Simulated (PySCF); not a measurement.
# 4-methyl-1-pentene: NMR shifts, electronic excitations and K edges in gas and solvents

Aim: compute the NMR shifts, electronic excitations and K edges of 4-methyl-1-pentene (`C=CCC(C)C`), and see what a dielectric continuum does where one was used.

The runs use PySCF 2.14.0, with density-fitted response routines of our own; the level of theory stands in each step. All values are computed, except where a source is named. Atoms count from 0, in the outputs and in this text.

**Experimental background.**

Muller, Mokrushina, Arlt, J. Chem. Eng. Data 57 (2012) 1231, supporting information reports: dipole moment (phase not stated) 0.266 D.

The results are compared with them further down.

**1. Starting geometry**

18 atoms, charge 0, multiplicity 1; geometry from: GFN2-xTB.

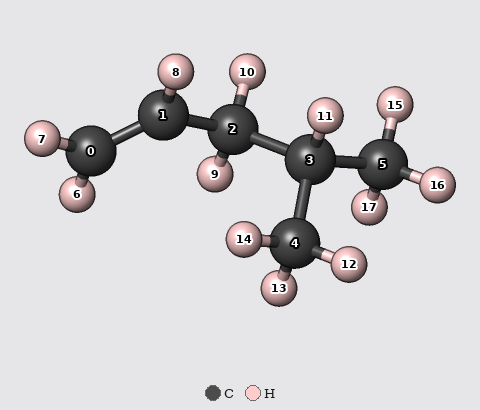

As it starts; carbon dark grey, hydrogen pink, atoms numbered.

**2. Geometry optimisation at PBE0-D3(BJ)/def2-SVP**

What the job is given:

```
{"job": {"xc": "PBE0", "basis": "def2-SVP", "d3": "d3bj", "grid": 1, "kind": "geom"}, "charge": 0, "multiplicity": 1}
C     -2.727882    -0.212763     0.145113
C     -1.674845     0.564344     0.313122
C     -0.470420     0.569482    -0.571237
C      0.818093     0.271230     0.209951
C      0.772887    -1.138783     0.793032
C      2.038282     0.439767    -0.691912
H     -2.787539    -0.916268    -0.669357
H     -3.577080    -0.179378     0.806436
H     -1.638922     1.261126     1.141496
H     -0.591914    -0.166400    -1.368525
H     -0.378140     1.557682    -1.032795
H      0.894120     0.988250     1.035828
H      1.677005    -1.348648     1.360812
H      0.688891    -1.875438    -0.003643
H     -0.084828    -1.249844     1.452569
H      2.090918     1.452934    -1.085371
H      2.952482     0.241032    -0.136471
H      1.990134    -0.252008    -1.530701
```

The program printed:

```text
step   0  E = -235.39252992  max force = 0.014408
step   1  E = -235.39473230  max force = 0.002766
step   2  E = -235.39475224  max force = 0.000641
step   3  E = -235.39475063  max force = 0.000898
step   4  E = -235.39475669  max force = 0.000183
optimisation converged
```

It took 1.9 min on 1 thread, shared host.

Step by step:

```csv
step,energy from step 0 (eV),largest force component (eV/Å)
0,0.0000,0.7409
1,-0.0599,0.1422
2,-0.0605,0.0330
3,-0.0604,0.0462
4,-0.0606,0.0094
```

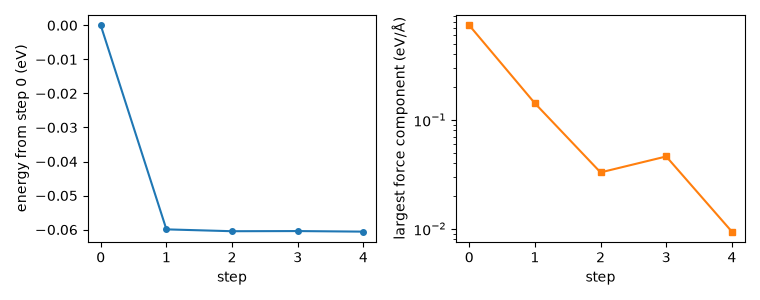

Energy and largest force along the relaxation.

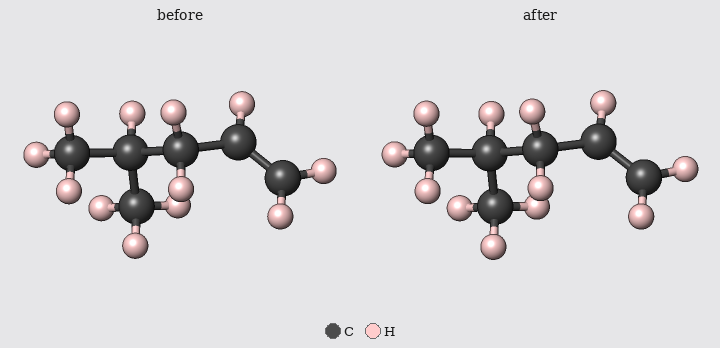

The geometry before (left) and after (right).

Distances of close pairs at the start and the end, largest changes first:

```csv
bond,before (Å),after (Å),change (Å)
C0–H6,1.078,1.095,+0.017
C0–H7,1.077,1.093,+0.016
C1–H8,1.083,1.099,+0.016
C4–H13,1.088,1.103,+0.015
C5–H17,1.088,1.103,+0.015
C0–C1,1.319,1.334,+0.014
C5–H15,1.088,1.101,+0.013
C5–H16,1.088,1.101,+0.013
```

The next job starts from the end point, and lists it.

```csv
at the end point,value
point group (found at 0.08 Å tolerance),C1
"rotational constants (GHz, main isotopes)","6.829, 1.971, 1.696"
dipole moment (D),0.36
```

**3. NMR shieldings: PBE0/pcSseg-1 in benzene**

What the job is given:

```
{"job": {"kind": "nmr", "xc": "PBE0", "basis": "pcSseg-1", "solvent": "benzene", "pop": true}, "charge": 0, "multiplicity": 1}
C     -2.807896    -0.253309     0.028374
C     -1.734260     0.519848     0.197620
C     -0.511212     0.516744    -0.662246
C      0.783835     0.195146     0.098112
C      0.751755    -1.207462     0.692568
C      1.997837     0.386592    -0.802597
H     -2.864354    -0.975490    -0.792904
H     -3.670170    -0.192727     0.697691
H     -1.722008     1.226155     1.038986
H     -0.637355    -0.200985    -1.492004
H     -0.400066     1.513804    -1.126439
H      0.863066     0.917361     0.932658
H      1.665112    -1.416437     1.270782
H      0.680709    -1.966284    -0.105012
H     -0.113854    -1.346127     1.357368
H      2.046752     1.410930    -1.204016
H      2.935247     0.192240    -0.258854
H      1.962054    -0.306169    -1.659965
```

Method: GIAO PBE0/pcSseg-1 NMR shielding, non-relativistic, IEF-PCM benzene.

The program printed:

```text
coarse grid: 13960 points
cycle   1  E = -235.4335440574  dE =  3.420e-01  |g| = 4.125e-01  |ddm| = 3.490e+00
cycle   2  E = -235.4295416165  dE =  4.002e-03  |g| = 4.419e-01  |ddm| = 7.373e-01
cycle   3  E = -235.4817007094  dE = -5.216e-02  |g| = 2.943e-02  |ddm| = 3.888e-01
cycle   4  E = -235.4818019993  dE = -1.013e-04  |g| = 2.087e-02  |ddm| = 4.437e-02
cycle   5  E = -235.4819057925  dE = -1.038e-04  |g| = 4.957e-03  |ddm| = 1.900e-02
cycle   6  E = -235.4819113127  dE = -5.520e-06  |g| = 1.793e-03  |ddm| = 4.900e-03
final grid: 131712 points
cycle   7  E = -235.5196172684  dE = -3.713e-05  |g| = 8.707e-03  |ddm| = 2.858e-02
cycle   8  E = -235.5196113546  dE =  5.914e-06  |g| = 1.004e-02  |ddm| = 1.533e-02
cycle   9  E = -235.5196373433  dE = -2.599e-05  |g| = 7.218e-04  |ddm| = 8.158e-03
cycle  10  E = -235.5196374611  dE = -1.178e-07  |g| = 2.336e-04  |ddm| = 7.237e-04
cycle  11  E = -235.5196374729  dE = -1.179e-08  |g| = 8.960e-05  |ddm| = 2.306e-04
cycle  12  E = -235.5196374749  dE = -1.958e-09  |g| = 2.039e-05  |ddm| = 8.523e-05
cycle  13  E = -235.5196374750  dE = -1.039e-10  |g| = 2.219e-06  |ddm| = 2.021e-05
converged SCF energy = -235.5196374750

GIAO shielding tensors (ppm)
atom      isotropic    diamagn.    paramagn.     s11        s22        s33       span
  0 C       61.159     254.205    -193.046    -53.509     83.428    153.558    207.067
  1 C       34.780     255.939    -221.159    -87.988     39.617    152.710    240.698
  2 C      137.201     248.836    -111.635    118.536    135.223    157.844     39.308
  3 C      154.611     246.920     -92.309    148.769    155.220    159.843     11.074
  4 C      162.512     248.567     -86.055    149.162    155.554    182.820     33.658
  5 C      159.335     246.834     -87.499    141.643    150.274    186.089     44.447
  6 H       25.897      31.049      -5.151     22.310     25.278     30.104      7.794
  7 H       25.920      28.315      -2.395     22.834     24.956     29.971      7.137
  8 H       25.273      31.496      -6.223     22.599     24.899     28.322      5.723
  9 H       29.794      33.299      -3.504     26.580     29.701     33.102      6.522
 10 H       29.004      31.697      -2.693     24.603     28.763     33.646      9.043
 11 H       29.895      33.109      -3.214     26.686     27.823     35.177      8.491
 12 H       30.379      30.411      -0.032     26.251     27.842     37.044     10.792
 13 H       30.964      31.429      -0.464     28.020     28.548     36.326      8.306
 14 H       29.959      31.402      -1.442     24.922     29.545     35.411     10.489
 15 H       30.178      29.737       0.440     25.983     27.799     36.752     10.769
 16 H       30.124      29.288       0.836     25.914     27.654     36.804     10.890
 17 H       30.572      30.146       0.426     27.224     28.669     35.824      8.601
```

Run time: 61 s. Hardware: 1 thread, shared host.

The references, computed at this level on geometries of the same kind, shield at (ppm): 1H TMS 31.25, 13C TMS 184.9. Their shielding less the atom's gives the shift. The references are single molecules in the same continuum. Atoms listed in one row are averaged.

```csv
atoms,environment,σ (ppm),δ (ppm)
C1,alkene CH,34.8,150.1
C0,terminal =CH2 carbon,61.2,123.7
C2,allylic sp3 CH2,137.2,47.7
C3,sp3 CH,154.6,30.3
"C4, C5",methyl carbon,160.9,24.0
H8,hydrogen on an alkene CH,25.27,5.98
H6,hydrogen on a terminal =CH2 carbon,25.90,5.36
H7,hydrogen on a terminal =CH2 carbon,25.92,5.33
"H9, H10",hydrogen on an allylic sp3 CH2,29.40,1.86
H11,hydrogen on an sp3 CH,29.90,1.36
"H12, H13, H14, H15, H16, H17",hydrogen on a methyl carbon,30.36,0.89
```

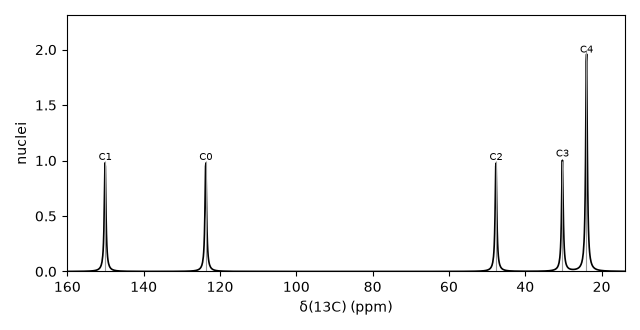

13C lines at the computed shifts, without couplings. Lines are broadened to a width of 0.50 ppm (Lorentzian).

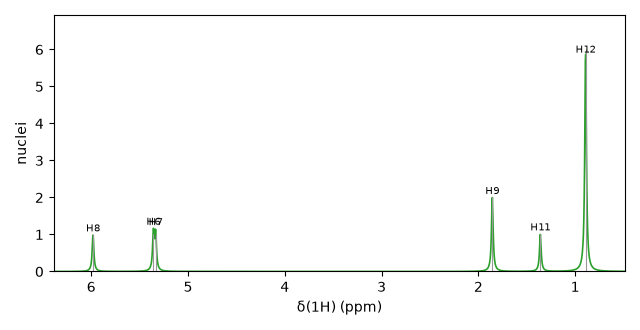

1H lines at the computed shifts, without couplings. Lines are broadened to a width of 0.02 ppm (Lorentzian).

The run also stored atomic charges by several schemes (e):

```csv
atoms,Mulliken,IAO,Hirshfeld,ESP fit
C0,-0.17,-0.33,-0.11,-0.53
C1,-0.24,-0.13,-0.03,-0.03
C2,-0.14,-0.26,-0.07,-0.25
C3,-0.40,-0.08,-0.02,0.51
"C4, C5",-0.22,-0.41,-0.12,-0.57
```

Hirshfeld charges:

C0 -0.11; C1 -0.03; C2 -0.07; C3 -0.02; C4 -0.12; C5 -0.12; H6 0.04; H7 0.04; H8 0.04; H9 0.04; H10 0.04; H11 0.03; H12 0.04; H13 0.04; H14 0.03; H15 0.04; H16 0.04; H17 0.04

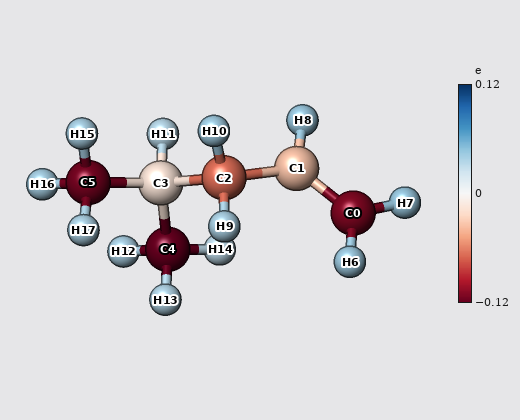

Hirshfeld charges, as colours on the atoms.

Mayer bond orders: C0–C1 1.98, C1–C2 1.03, C2–C3 0.99, C3–C4 1.03, C3–C5 1.04.

**4. Shielding tensors: PBE0/pcSseg-1 in cyclohexane**

Settings changed since step 3:

```diff
@@ -1,2 +1,2 @@
-{"job": {"kind": "nmr", "xc": "PBE0", "basis": "pcSseg-1", "solvent": "benzene", "pop": true}, "charge": 0, "multiplicity": 1}
+{"job": {"kind": "nmr", "xc": "PBE0", "basis": "pcSseg-1", "solvent": "cyclohexane", "pop": false}, "charge": 0, "multiplicity": 1}
 C     -2.807896    -0.253309     0.028374
```

With the program's defaults for keys left out, this is: GIAO PBE0/pcSseg-1 NMR shielding, non-relativistic, IEF-PCM cyclohexane.

The program printed:

```text
coarse grid: 13960 points
cycle   1  E = -235.4332912501  dE =  3.422e-01  |g| = 4.130e-01  |ddm| = 3.490e+00
cycle   2  E = -235.4290880538  dE =  4.203e-03  |g| = 4.433e-01  |ddm| = 7.403e-01
cycle   3  E = -235.4815626615  dE = -5.247e-02  |g| = 2.973e-02  |ddm| = 3.911e-01
cycle   4  E = -235.4816658486  dE = -1.032e-04  |g| = 2.110e-02  |ddm| = 4.499e-02
cycle   5  E = -235.4817717393  dE = -1.059e-04  |g| = 5.090e-03  |ddm| = 1.928e-02
cycle   6  E = -235.4817775957  dE = -5.856e-06  |g| = 1.811e-03  |ddm| = 5.057e-03
final grid: 131712 points
cycle   7  E = -235.5194843274  dE = -3.707e-05  |g| = 8.726e-03  |ddm| = 2.858e-02
cycle   8  E = -235.5194782621  dE =  6.065e-06  |g| = 1.008e-02  |ddm| = 1.540e-02
cycle   9  E = -235.5195044758  dE = -2.621e-05  |g| = 7.313e-04  |ddm| = 8.211e-03
cycle  10  E = -235.5195045968  dE = -1.209e-07  |g| = 2.367e-04  |ddm| = 7.366e-04
cycle  11  E = -235.5195046089  dE = -1.213e-08  |g| = 9.101e-05  |ddm| = 2.356e-04
cycle  12  E = -235.5195046109  dE = -2.022e-09  |g| = 2.049e-05  |ddm| = 8.662e-05
cycle  13  E = -235.5195046110  dE = -1.037e-10  |g| = 2.293e-06  |ddm| = 2.054e-05
converged SCF energy = -235.5195046110

GIAO shielding tensors (ppm)
atom      isotropic    diamagn.    paramagn.     s11        s22        s33       span
  0 C       61.101     254.171    -193.070    -53.593     83.411    153.487    207.080
  1 C       34.898     255.936    -221.038    -87.812     39.861    152.646    240.458
  2 C      137.167     248.817    -111.650    118.526    135.175    157.801     39.275
  3 C      154.584     246.936     -92.352    148.737    155.214    159.802     11.065
  4 C      162.472     248.539     -86.067    149.114    155.527    182.773     33.659
  5 C      159.284     246.814     -87.530    141.593    150.225    186.035     44.443
  6 H       25.903      31.052      -5.149     22.310     25.286     30.112      7.802
  7 H       25.925      28.314      -2.389     22.837     24.962     29.977      7.140
  8 H       25.285      31.501      -6.216     22.611     24.910     28.334      5.724
  9 H       29.800      33.302      -3.502     26.588     29.705     33.107      6.519
 10 H       29.008      31.700      -2.692     24.609     28.769     33.646      9.037
 11 H       29.901      33.115      -3.214     26.693     27.831     35.180      8.486
 12 H       30.383      30.411      -0.028     26.257     27.846     37.044     10.787
 13 H       30.967      31.428      -0.461     28.022     28.551     36.327      8.305
 14 H       29.952      31.389      -1.437     24.915     29.537     35.404     10.489
 15 H       30.181      29.739       0.441     25.988     27.802     36.751     10.763
 16 H       30.126      29.289       0.837     25.918     27.656     36.803     10.885
 17 H       30.574      30.146       0.428     27.228     28.670     35.824      8.596
```

It took 56 s on 1 thread, shared host.

Key values: δ C1 149.9, C0 123.7, C2 47.7, C3 30.2, H8 5.97, H6 5.35 ppm.

[end of part 1 of 2]
